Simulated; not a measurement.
# Na2Au: which structure is lowest, part 3 of 3

2 trial structures of Na2Au are relaxed, then compared.

DFT PBE, scalar-relativistic, plane waves, PAW. Earlier steps stand in the parts before.

## 7. Relaxing cell and atoms (candidate B)

input.yaml reads:

```yaml
crystal:
  lattice:
    - [-2.9183855611, 2.9183855611, 5.4563276672]
    - [2.9183855611, -2.9183855611, 5.4563276672]
    - [2.9183855611, 2.9183855611, -5.4563276672]
  atoms:
    - { symbol: Na, position: [0.2686284198, 0.2686284198, 0.0] }
    - { symbol: Na, position: [0.0186284198, 0.5186284198, 0.5] }
    - { symbol: Na, position: [0.4813715802, 0.9813715802, 0.5] }
    - { symbol: Na, position: [0.7313715802, 0.7313715802, 0.0] }
    - { symbol: Au, position: [0.0, 0.0, 0.0] }
    - { symbol: Au, position: [0.75, 0.25, 0.5] }
basis:
  ecutwfc: 420
kpoints:
  mp_grid: { grid: [10, 10, 10] }
hamiltonian:
  xc: pbe
scf:
  occupations: { method: gaussian, width: 0.1 }
output:
  forces: true
  stress: true
  eigenvalues: true
relax:
  adjacent_minimum: "off"
  f_tol: 0.01
  max_steps: 80
  cell: { stress_tol: 0.05 }
```

On the command line:

```sh
> dft run input.yaml --threads 1 --pin off --max-ram 2560MiB --backend cpu --events-out ev --progress --plain --runs-dir out
```

Output:

```text
Warning: RAYON_NUM_THREADS=1 ignored (pool sized by the plan → 1); use --threads N
Engine: dft, x86_64-unknown-linux-gnu
Pseudopotentials: kind: paw
Pseudopotential: Na, paw, valence charge 9, recommended cutoff 420 eV (normal), Na.paw
Pseudopotential: Au, paw, valence charge 19, recommended cutoff 420 eV (normal), Au.paw
Functional definition: PBE
  parameter kappa = 0.804
  parameter beta = 0.06672455060314922
  exchange = pbe_x(kappa = kappa, mu = beta*pi^2/3)
  correlation = pbe_c(beta = beta)
Crystal: 6 atoms, lattice volume = 185.886 Å³
Basis set: ecut = 420 eV, 3635 PW (Γ), exchange–correlation on 96×96×96 points (8 copies of the dense FFT grid, shifted against one another)
Bands: 45, of which v1, the nominal top of the filled ones, is band 37 counted from 1 (36 counted from 0)
Symmetry: 16 space group operations
Space group: I41/amd (ITA 141), of the structure as read, at distance tolerance 5.7e-5 Å
k-points: 102 of 1000
Non-local potential: Na, projectors of the file, l = 0: 3, l = 1: 2, l = 2: 1
Non-local potential: Au, projectors of the file, l = 0: 3, l = 1: 2, l = 2: 2, l = 3: 1
PAW form: soft (Blöchl's): semilocal exchange-correlation on the pseudo side does not see the compensation charge
PAW one-centre angular grid: Na, 110 points (default); XC on 64 Gauss nodes
PAW one-centre angular grid: Au, 590 points (default); XC on 64 Gauss nodes
Initial density: superposition of atomic densities (neutral atoms: chi_scale 0, normalization atom), corrected by the library's trained network
Initial wavefunctions: pseudopotential atomic-orbital guess
Functional: x = pbe(κ = 0.804, μ = 0.2195149727645171), c = pbe(β = 0.06672455060314922)
SCF iter   1: F=—  HF=-32245.155819 eV  |F-HF|=—  |Δ(HF+E_count)|=         —  Δρ=1.83e-3  dr2=1.44e-2  ethr=1.77e-3  ⟨swp⟩=7.9  Hψ=17484  notcnv=0  defer=11
preconditioner: auto → LDOS  [metal: Δε(μ)=0.032 eV  Ē_g=6.202 eV  σ=0.100 eV  W_gap=0.17  n_scr=36 (ndim 8)  ℏωp=13.9 eV  f_vac=0.182  D(μ)=2.09/eV (n_scr^D=10)  β→1.0]
SCF iter   2: F=—  HF=-32245.155488 eV  |F-HF|=—  |Δ(HF+E_count)|=   3.31e-4  Δρ=1.15e-3  dr2=4.13e-3  ethr=1.95e-5  ⟨swp⟩=2.0  Hψ=6664  notcnv=0  defer=14
SCF iter   3: F=—  HF=-32245.156372 eV  |F-HF|=—  |Δ(HF+E_count)|=   8.85e-4  Δρ=1.55e-3  dr2=5.13e-3  ethr=5.58e-6  ⟨swp⟩=2.0  Hψ=8100  notcnv=0  defer=14
SCF iter   4: F=—  HF=-32245.154972 eV  |F-HF|=—  |Δ(HF+E_count)|=   1.40e-3  Δρ=1.15e-4  dr2=4.21e-5  ethr=5.58e-6  ⟨swp⟩=2.0  Hψ=7790  notcnv=0  defer=14
SCF iter   5: F=—  HF=-32245.154950 eV  |F-HF|=—  |Δ(HF+E_count)|=   2.14e-5  Δρ=2.06e-5  dr2=6.14e-7  ethr=5.69e-8  ⟨swp⟩=2.0  Hψ=8101  notcnv=0  defer=14
SCF iter   6: F=-32245.154951 eV  HF=-32245.154951 eV  |F-HF|=1.81e-8  |Δ(HF+E_count)|=   7.77e-7  Δρ=5.15e-6  dr2=3.68e-8  ethr=1.35e-10  ⟨swp⟩=10.0  Hψ=20471  notcnv=0
SCF 1 converged in 6 iterations: F = -32245.154951 eV  dr2 = 3.68e-8
relax step   1: F+E_penalty+E_count = -32245.15495099 eV  Δ(F+E_penalty+E_count) = +0.000e0 eV  max|allowed force component| = 2.630e-3 eV/Å  Δτ_max = 0.0000 Å  P = +0.067 GPa  Ω = 185.886 Å³  (6 SCF iters, dr2 threshold 1.00e-7 eV, accepted)
Crystal: 6 atoms, lattice volume = 186.387 Å³
Initial density: handed on by an earlier stage of this run
Initial wavefunctions: those handed on with the density
iter 1 solved again at ethr=2.87e-7 eV; its pass at ethr=3.10e-3 eV (dr2=2.12e-4 eV) is discarded
SCF iter   1: F=—  HF=-32245.155252 eV  |F-HF|=—  |Δ(HF+E_count)|=         —  Δρ=3.37e-4  dr2=3.02e-4  ethr=2.87e-7  ⟨swp⟩=2.0  Hψ=18590  notcnv=0
preconditioner: auto → LDOS  [metal: Δε(μ)=0.026 eV  Ē_g=6.232 eV  σ=0.100 eV  W_gap=0.14  n_scr=36 (ndim 8)  ℏωp=13.9 eV  f_vac=0.155  D(μ)=2.09/eV (n_scr^D=10)  β→1.0]
SCF iter   2: F=—  HF=-32245.155224 eV  |F-HF|=—  |Δ(HF+E_count)|=   2.75e-5  Δρ=3.31e-4  dr2=2.45e-4  ethr=2.87e-7  ⟨swp⟩=2.0  Hψ=8174  notcnv=0
SCF iter   3: F=—  HF=-32245.155168 eV  |F-HF|=—  |Δ(HF+E_count)|=   5.58e-5  Δρ=7.99e-5  dr2=1.66e-5  ethr=2.87e-7  ⟨swp⟩=2.0  Hψ=8158  notcnv=0
SCF iter   4: F=—  HF=-32245.155102 eV  |F-HF|=—  |Δ(HF+E_count)|=   6.61e-5  Δρ=1.11e-5  dr2=3.46e-7  ethr=2.25e-8  ⟨swp⟩=2.0  Hψ=5808  notcnv=0
SCF iter   5: F=-32245.155102 eV  HF=-32245.155102 eV  |F-HF|=3.27e-9  |Δ(HF+E_count)|=   4.31e-8  Δρ=2.96e-6  dr2=1.17e-8  ethr=3.63e-11  ⟨swp⟩=3.1  Hψ=19680  notcnv=0
SCF 2 converged in 5 iterations: F = -32245.155102 eV  dr2 = 1.17e-8
relax step   2: F+E_penalty+E_count = -32245.15510230 eV  Δ(F+E_penalty+E_count) = -1.513e-4 eV  max|allowed force component| = 7.115e-4 eV/Å  Δτ_max = 0.0027 Å  P = +0.038 GPa  Ω = 186.387 Å³  energy of the carried Pulay correction = -3.877e-5 eV  (5 SCF iters, dr2 threshold 2.68e-8 eV, accepted)
Crystal: 6 atoms, lattice volume = 187.402 Å³
Basis set: ecut = 420 eV, 3667 PW (Γ), exchange–correlation on 96×96×96 points (8 copies of the dense FFT grid, shifted against one another)
iter 1 solved again at ethr=2.01e-6 eV; its pass at ethr=3.10e-3 eV (dr2=1.49e-3 eV) is discarded
SCF iter   1: F=—  HF=-32245.155927 eV  |F-HF|=—  |Δ(HF+E_count)|=         —  Δρ=9.36e-4  dr2=1.82e-3  ethr=2.01e-6  ⟨swp⟩=2.1  Hψ=19206  notcnv=0
preconditioner: auto → LDOS  [metal: Δε(μ)=0.022 eV  Ē_g=6.232 eV  σ=0.100 eV  W_gap=0.12  n_scr=36 (ndim 8)  ℏωp=13.8 eV  f_vac=0.161  D(μ)=2.09/eV (n_scr^D=10)  β→1.0]
SCF iter   2: F=—  HF=-32245.155525 eV  |F-HF|=—  |Δ(HF+E_count)|=   4.01e-4  Δρ=6.88e-4  dr2=1.06e-3  ethr=2.01e-6  ⟨swp⟩=2.0  Hψ=7151  notcnv=0
SCF iter   3: F=—  HF=-32245.155288 eV  |F-HF|=—  |Δ(HF+E_count)|=   2.38e-4  Δρ=2.54e-4  dr2=1.55e-4  ethr=1.43e-6  ⟨swp⟩=2.0  Hψ=8158  notcnv=0
SCF iter   4: F=—  HF=-32245.155245 eV  |F-HF|=—  |Δ(HF+E_count)|=   4.27e-5  Δρ=4.99e-5  dr2=6.46e-6  ethr=2.09e-7  ⟨swp⟩=2.0  Hψ=5722  notcnv=0
SCF iter   5: F=—  HF=-32245.155194 eV  |F-HF|=—  |Δ(HF+E_count)|=   5.13e-5  Δρ=8.61e-6  dr2=9.78e-8  ethr=8.73e-9  ⟨swp⟩=2.2  Hψ=6439  notcnv=0
SCF iter   6: F=-32245.155194 eV  HF=-32245.155194 eV  |F-HF|=2.29e-9  |Δ(HF+E_count)|=   1.69e-8  Δρ=2.18e-6  dr2=4.65e-9  ethr=1.47e-11  ⟨swp⟩=5.6  Hψ=17200  notcnv=0
SCF 3 converged in 6 iterations: F = -32245.155194 eV  dr2 = 4.65e-9
relax step   3: F+E_penalty+E_count = -32245.15519350 eV  Δ(F+E_penalty+E_count) = -9.120e-5 eV  max|allowed force component| = 1.020e-4 eV/Å  Δτ_max = 0.0088 Å  P = -0.004 GPa  Ω = 187.402 Å³  energy of the carried Pulay correction = -1.170e-4 eV  (6 SCF iters, dr2 threshold 1.09e-8 eV, accepted)
Initial wavefunctions: pseudopotential atomic-orbital guess (no wavefunctions were taken with the density)
iter 1 solved again at ethr=7.67e-8 eV; its pass at ethr=3.10e-3 eV (dr2=5.67e-5 eV) is discarded
SCF iter   1: F=—  HF=-32245.153941 eV  |F-HF|=—  |Δ(HF+E_count)|=         —  Δρ=1.75e-4  dr2=1.52e-6  ethr=7.67e-8  ⟨swp⟩=3.1  Hψ=28514  notcnv=0
preconditioner: auto → LDOS  [metal: Δε(μ)=0.025 eV  Ē_g=6.212 eV  σ=0.100 eV  W_gap=0.14  n_scr=36 (ndim 8)  ℏωp=13.8 eV  f_vac=0.159  D(μ)=2.10/eV (n_scr^D=10)  β→1.0]
SCF iter   2: F=—  HF=-32245.155308 eV  |F-HF|=—  |Δ(HF+E_count)|=   1.37e-3  Δρ=5.20e-6  dr2=1.54e-7  ethr=2.06e-9  ⟨swp⟩=2.0  Hψ=7156  notcnv=0
SCF iter   3: F=—  HF=-32245.155308 eV  |F-HF|=—  |Δ(HF+E_count)|=   5.58e-8  Δρ=3.43e-6  dr2=2.64e-8  ethr=2.09e-10  ⟨swp⟩=2.7  Hψ=7370  notcnv=0
SCF iter   4: F=—  HF=-32245.155308 eV  |F-HF|=—  |Δ(HF+E_count)|=   1.97e-8  Δρ=2.99e-6  dr2=2.41e-8  ethr=3.57e-11  ⟨swp⟩=2.0  Hψ=8158  notcnv=0
SCF iter   5: F=—  HF=-32245.155308 eV  |F-HF|=—  |Δ(HF+E_count)|=  8.29e-10  Δρ=7.20e-7  dr2=1.18e-9  ethr=3.26e-11  ⟨swp⟩=2.0  Hψ=5911  notcnv=0
SCF iter   6: F=—  HF=-32245.155308 eV  |F-HF|=—  |Δ(HF+E_count)|=  3.35e-10  Δρ=1.59e-7  dr2=6.31e-11  ethr=1.60e-12  ⟨swp⟩=3.0  Hψ=8444  notcnv=0
SCF iter   7: F=-32245.155308 eV  HF=-32245.155308 eV  |F-HF|=3.64e-12  |Δ(HF+E_count)|=  7.28e-11  Δρ=3.72e-8  dr2=2.61e-12  ethr=1.00e-12  ⟨swp⟩=5.1  Hψ=14497  notcnv=0
SCF 4 converged in 7 iterations: F = -32245.155308 eV  dr2 = 2.61e-12
relax step   4: F+E_penalty+E_count = -32245.15530756 eV  Δ(F+E_penalty+E_count) = -1.141e-4 eV  max|allowed force component| = 1.078e-4 eV/Å  Δτ_max = 0.0000 Å  P = -0.005 GPa  Ω = 187.402 Å³  stress off target by 1.07e-2 GPa  SCF on the basis re-selected at this cell (its energy is not comparable with the rows above)  (7 SCF iters)
basis re-selected at this cell: Δ(F+E_penalty+E_count) = -1.141e-4 eV, ΔP = -0.001 GPa vs the last step (what re-selecting the basis moved, of the pressure what is left beyond the Pulay correction that the steps carried, after the strain that the cell walked since its last selection, with what the two solves' SCF thresholds leave and, on support functions, any second-order correction that the steps lacked; it is no measure of the basis error at this ecutwfc). This SCF's stress stands 1.07e-2 GPa from its target on what of the cell is left free (relax.cell.stress_tol is 5.00e-2 GPa) and its largest allowed force component is 1.08e-4 eV/Å (relax.f_tol is 1.00e-2 eV/Å): within both
SCF converged after 7 iterations
Free energy (F): -32245.155308 eV
Harris-Foulkes:  -32245.155308 eV  (|F-HF|=3.64e-12)
Internal energy: -32245.144828 eV  (E = F + TS)
E sigma→0 (E₀):  -32245.150068 eV
Entropy (-TS):   -0.010479 eV (-1.747 meV/atom)
Fermi energy:    4.707615 eV
--- Per-component energies (eV) ---
  E_band       = -1843.652032
  E_kinetic    = 1696.960757
  E_local      = -12315.558142  (includes V_loc(G=0)·N_el)
  E_nonlocal   = 606.603469
  E_hartree    = 4901.776765
  E_xc         = -610.937372
  E_vxc        = -748.946863  (∫ρ·V_xc dr)
  E_paw        = -20467.030784  (= ΣΔE_a)
  E_vpaw       = -886.267486  (= ΣTr[D̂ρ^β])
  E_aug_tail   = 0.002716  (compensation charges beyond the density's cutoff)
  E_ewald      = -6056.962237
  E_smearing   = -0.010479  (= −TS)
  E_closure    = -0.000000  (closes the sum)
  Σ components = -32245.155308   (vs F -32245.155308, Δ=0.00e0)
--- Forces (eV/Å), atoms counted from 1 ---
  atom   1  Na     0.00000000    -0.00000000     0.00010778
  atom   2  Na     0.00000000    -0.00000000     0.00010778
  atom   3  Na    -0.00000000     0.00000000    -0.00010778
  atom   4  Na     0.00000000    -0.00000000    -0.00010778
  atom   5  Au    -0.00000000     0.00000000     0.00000000
  atom   6  Au     0.00000000    -0.00000000     0.00000000
  max |Σ_I F_I| component: 1.06e-17 eV/Å
--- Stress (GPa, compression-positive) ---
       -0.010651       0.000000      -0.000000
        0.000000      -0.010651      -0.000000
        0.000000       0.000000       0.007203
  P = ⅓ Tr σ = -0.0047 GPa (-0.047 kbar)
--- Band table (eV; the first three rows and the last of 102) ---
  k-point 0: bands = ["-100.2269", "-100.2269", "-51.6800", "-51.6800", "-51.6795", "-51.6795", "-51.6724", "-51.6714", "-47.9010", "-47.9003", "-47.9000", "-47.8999", "-19.8496", "-19.8496", "-19.8405", "-19.8405", "-19.8346", "-19.8271", "-19.8267", "-19.8188", "-19.7987", "-19.7987", "-19.7981", "-19.7981", "-0.1436", "0.8873", "0.9444", "1.0195", "1.0195", "1.0464", "1.0578", "1.2172", "1.2891", "1.2891", "1.2933", "3.2398", "5.6330", "5.9245", "6.6485", "6.6485", "6.8251", "6.8251", "7.5800", "8.0808", "8.4956"]
  k-point 1: bands = ["-100.2269", "-100.2269", "-51.6800", "-51.6800", "-51.6795", "-51.6795", "-51.6724", "-51.6714", "-47.9009", "-47.9003", "-47.9000", "-47.8999", "-19.8499", "-19.8491", "-19.8413", "-19.8405", "-19.8341", "-19.8269", "-19.8266", "-19.8191", "-19.7992", "-19.7987", "-19.7986", "-19.7980", "-0.0682", "0.8997", "0.9536", "0.9945", "1.0094", "1.0691", "1.0828", "1.2104", "1.2455", "1.2842", "1.3255", "3.1595", "5.5294", "5.6118", "6.2613", "6.6221", "6.6355", "7.4250", "7.7589", "8.5587", "8.9371"]
  k-point 2: bands = ["-100.2269", "-100.2269", "-51.6800", "-51.6800", "-51.6796", "-51.6796", "-51.6723", "-51.6715", "-47.9008", "-47.9002", "-47.9000", "-47.8999", "-19.8507", "-19.8476", "-19.8434", "-19.8404", "-19.8326", "-19.8264", "-19.8263", "-19.8201", "-19.8006", "-19.8002", "-19.7981", "-19.7978", "0.1484", "0.9333", "0.9594", "0.9766", "1.0007", "1.0996", "1.1330", "1.1739", "1.2095", "1.2748", "1.3514", "2.9429", "5.0675", "5.3943", "5.6513", "6.6144", "6.7132", "7.2310", "8.4879", "9.1161", "9.3748"]
  k-point 101: bands = ["-100.2269", "-100.2269", "-51.6801", "-51.6801", "-51.6794", "-51.6794", "-51.6719", "-51.6719", "-47.9005", "-47.9005", "-47.9000", "-47.9000", "-19.8506", "-19.8506", "-19.8396", "-19.8396", "-19.8290", "-19.8290", "-19.8247", "-19.8247", "-19.7999", "-19.7999", "-19.7968", "-19.7968", "0.7913", "0.7913", "0.9135", "0.9135", "0.9448", "0.9448", "1.1701", "1.1701", "1.3918", "1.3918", "1.4305", "1.4305", "5.2682", "5.2682", "5.5632", "5.5632", "9.5002", "9.5002", "9.5380", "9.5380", "10.8110"]
--- Relaxed structure (3 steps of the walk, 3 accepted, 1 SCFs on fresh bases) ---
  F+E_penalty+E_count = -32245.15530756 eV   max|allowed force component| = 1.078e-4 eV/Å   (the final SCF, on the basis selected at the relaxed cell)
  cell:  # Å, volume = 187.4021 Å³
    - [-2.921975374964229, 2.921975374964229, 5.487333579056584]
    - [2.921975374964229, -2.921975374964229, 5.487333579056584]
    - [2.921975374964229, 2.921975374964229, -5.487333579056584]
  atoms:
    - { symbol: Na, position: [0.267569908857984, 0.267569908857984, -9.436799931072534e-35] }
    - { symbol: Na, position: [0.017569908857984044, 0.517569908857984, 0.5] }
    - { symbol: Na, position: [0.48243009114201585, 0.9824300911420158, 0.5] }
    - { symbol: Na, position: [0.7324300911420157, 0.7324300911420157, 2.330080310443316e-34] }
    - { symbol: Au, position: [6.623515782132109e-21, 6.62351578213211e-21, -7.186834443618301e-35] }
    - { symbol: Au, position: [0.75, 0.24999999999999992, 0.49999999999999994] }
```

Run time: 2.3 min. Hardware: 1 thread of Intel Xeon Platinum 8375C at 2.90GHz (Ice Lake), shared host; peak memory 0.89 GiB.

Step by step:

```
step  energy from step 1 (eV/cell)  largest force component (eV/Å)  pressure (GPa)  volume (Å³)
   1                        0.0000                          0.0026            0.07       185.89
   2                       -0.0002                          0.0007            0.04       186.39
   3                       -0.0002                          0.0001            0.00       187.40
   4                       -0.0004                          0.0001            0.00       187.40
```

Step 1 is the start. Step 4 repeats the geometry before it on a plane-wave basis chosen anew for that cell, so its energy need not be comparable with the rows above.

Lengths and angles in the start's conventional setting:

|  | before | after | change |
| --- | --- | --- | --- |
| a (Å) | 5.837 | 5.844 | +0.1 % |
| b (Å) | 5.837 | 5.844 | +0.1 % |
| c (Å) | 10.913 | 10.975 | +0.6 % |
| volume (Å³/atom) | 30.98 | 31.23 | +0.8 % |
| shortest distance (Å) | 2.925 | 2.928 | +0.1 % |
| space group (0.01 Å) | I4_1/amd | I4_1/amd | same |

The run keeps the 16 symmetry operations of the start, so it could not have lowered the symmetry.

## 8. Changed: hubbard.sites [{species: Au, l: d, u_eff: 3.0}], hubbard.double_counting fll, occupations.method fermi_dirac, occupations.width 0.001

input.yaml reads:

```yaml
crystal:
  lattice:
    - [-2.921975375, 2.921975375, 5.4873335791]
    - [2.921975375, -2.921975375, 5.4873335791]
    - [2.921975375, 2.921975375, -5.4873335791]
  atoms:
    - { symbol: Na, position: [0.2675699089, 0.2675699089, 0.0] }
    - { symbol: Na, position: [0.0175699089, 0.5175699089, 0.5] }
    - { symbol: Na, position: [0.4824300911, 0.9824300911, 0.5] }
    - { symbol: Na, position: [0.7324300911, 0.7324300911, 0.0] }
    - { symbol: Au, position: [0.0, 0.0, 0.0] }
    - { symbol: Au, position: [0.75, 0.25, 0.5] }
basis:
  ecutwfc: 420
kpoints:
  mp_grid: { grid: [10, 10, 10] }
hamiltonian:
  xc: pbe
  hubbard: { sites: [{ species: Au, l: d, u_eff: 3.0 }], double_counting: fll }
scf:
  occupations: { method: fermi_dirac, width: 0.001 }
output:
  forces: true
  eigenvalues: true
  stress: true
```

On the command line:

```sh
> dft run input.yaml --threads 1 --pin off --max-ram 2560MiB --backend cpu --events-out ev --progress --plain --runs-dir out
```

Output, shortened:

```text
Warning: RAYON_NUM_THREADS=1 ignored (pool sized by the plan → 1); use --threads N
Na: projections on atomic orbitals take those of the free atom [He] 2s2 2p6 3s1, of charge +0.00 (hamiltonian.pseudopotentials.projection_atoms); the dataset's partial waves leave at most 1.8e-8 of an orbital's norm unspanned inside its sphere
[...]
  atom   3  Na    -0.00000000    -0.00000000     0.01311170
  atom   4  Na     0.00000000    -0.00000000     0.01311170
  atom   5  Au     0.00000000    -0.00000000     0.00000000
  atom   6  Au    -0.00000000    -0.00000000     0.00000000
[...]
--- Stress (GPa, compression-positive) ---
        0.023309      -0.000000       0.000000
       -0.000000       0.023309       0.000000
        0.000000       0.000000       0.092417
  P = ⅓ Tr σ = 0.0463 GPa (0.463 kbar)
--- Band table (eV; the first three rows and the last of 102) ---
[...]
Occupation matrices written to <dir>
```

Run time: 62 s. Hardware: 1 thread of Intel Xeon Platinum 8375C at 2.90GHz (Ice Lake), shared host; peak memory 1.3 GiB.

```csv
run,ending,energy change,pressure (GPa),gap (eV),force (eV/Å),cycles,time
step 7,converged,0,0.0,0.00,0.00,-,2.3 min
variant,converged,+29.4 meV/atom (σ→0) (U changed: no physical gain or loss),0.0,0.00,0.01,11,62 s
```

Changing the Hubbard U and smearing moves the energy by +29.4 meV/atom (σ→0 values). The U term adds an energy of its own, so the shift says nothing about which run is better.

## 9. Ranking

This closing draws on all 3 parts.

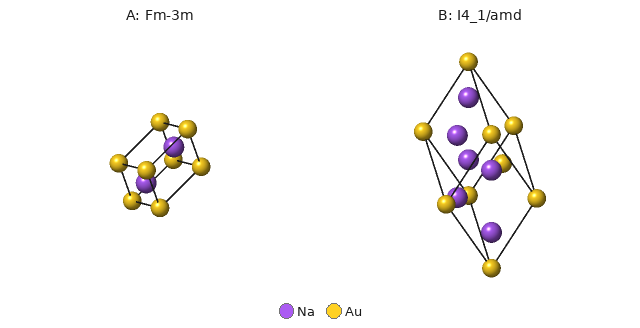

The relaxed structures, one cell each, at one scale.

Formation energies count from the elements, computed with the same settings in runs not shown here.

Rows marked E are candidates relaxed earlier by the same steps.

```
candidate                                                  start  space group at the end  atoms  volume (Å³/atom)  energy above the lowest (meV/atom)  gap on the mesh (eV)  formation energy (eV/atom)
       E1  structure reported for this formula (I4/mcm, No. 140)                  I4/mcm      6             25.77                                 0.0                  0.00                      -0.285
       E2                            AlB2 type (P6/mmm, No. 191)                  P6/mmm      3             22.07                                86.6                  0.00                      -0.198
        A                    anti-fluorite type (Fm-3m, No. 225)                   Fm-3m      3             29.14                                93.7                  0.00                      -0.191
        B                  anti-anatase type (I4_1/amd, No. 141)                I4_1/amd      6             31.23                               145.7                  0.00                      -0.139
```

**Reading.** E1 (I4/mcm) is lowest, 87 meV/atom under E2. The ranking holds among these candidates alone. With -0.28 eV/atom the lowest lies under the elements, which doesn't yet make it stable against other compounds of them. Spin-orbit coupling is left out for Au.
